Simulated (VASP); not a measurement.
# The band structure of Cu₂O, by element

Cuprite (Cu₂O), cubic, space group Pn3̄m (No. 224), a = 4.211 Å. A PBEsol calculation by VASP (6 × 6 × 6 k-points). The size of the dots shows how much of each state lies on each element, as shares of the weight projected on atoms.

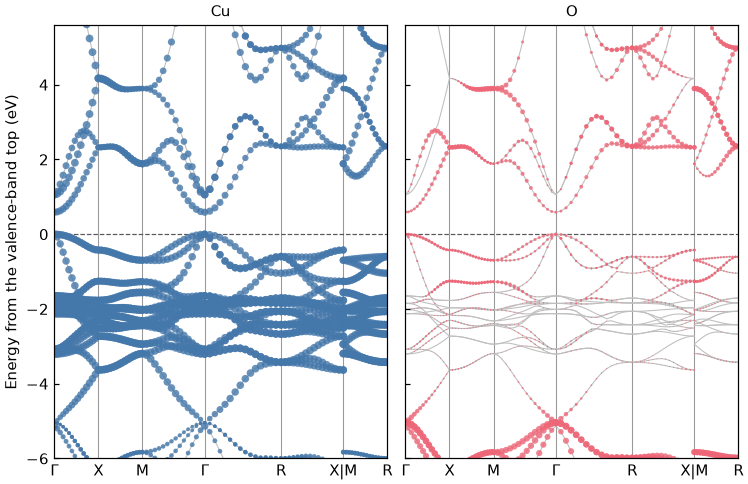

At the valence-band top, at Γ, 86 % of the weight lies on Cu and 14 % on O. At the conduction-band bottom, at Γ, 86 % of the weight lies on Cu and 14 % on O. Both band edges lie at Γ on this path. The smallest gap on the path, 0.59 eV, is a vertical one to within 0.01 eV. PBEsol as a rule gives too small a gap, so the measured one is probably larger.

Run time: 38 s on 4 MPI ranks of Intel Xeon Platinum 8259CL at 2.50GHz (Skylake/Cascade Lake), shared host (VASP, SCF and bands, PBEsol, Cu2O, 6 atoms, k-mesh 6×6×6, cutoff 520 eV).
